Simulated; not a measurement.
# S vacancy in InS: how the atoms around it move

An S vacancy in InS, a crystal with space group Pnnm: neutral, in a supercell of 47 atoms. The atoms were relaxed with LDA.

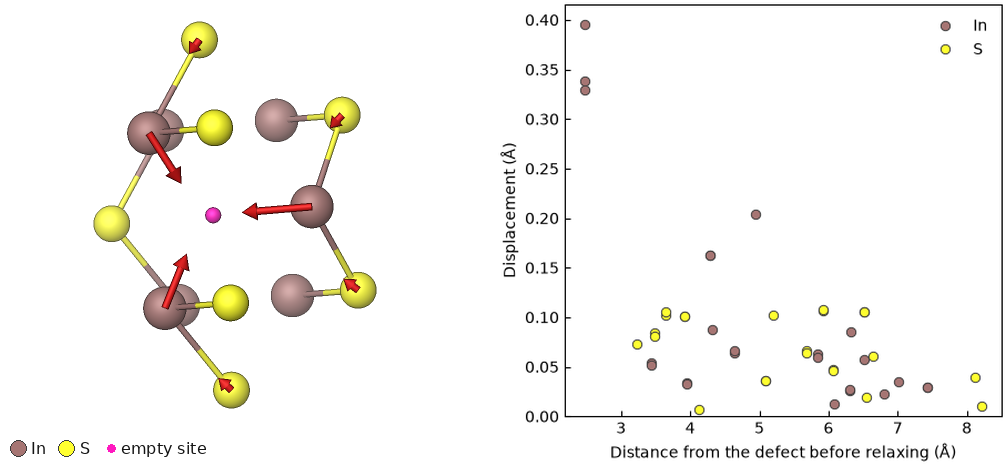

Left: the surroundings of the defect before relaxing, with arrows 4 times as long as the displacements. Right: how far each atom moves.

The nearest neighbours of the empty site are three In. Their distance from it shrinks from 2.48 to 2.15 Å on average. They don't all do so alike: afterwards they lie between 2.11 and 2.17 Å away. The largest displacement is 0.40 Å; beyond 4.3 Å, half the shortest distance between a defect and its periodic image, no atom moves by more than 0.21 Å.

Measured cost: 25 s on 4 threads of Arm Neoverse V2, shared host (relaxation of atoms, LDA, In24S23, 47 atoms, k-mesh 1×1×1, cutoff 420 eV).
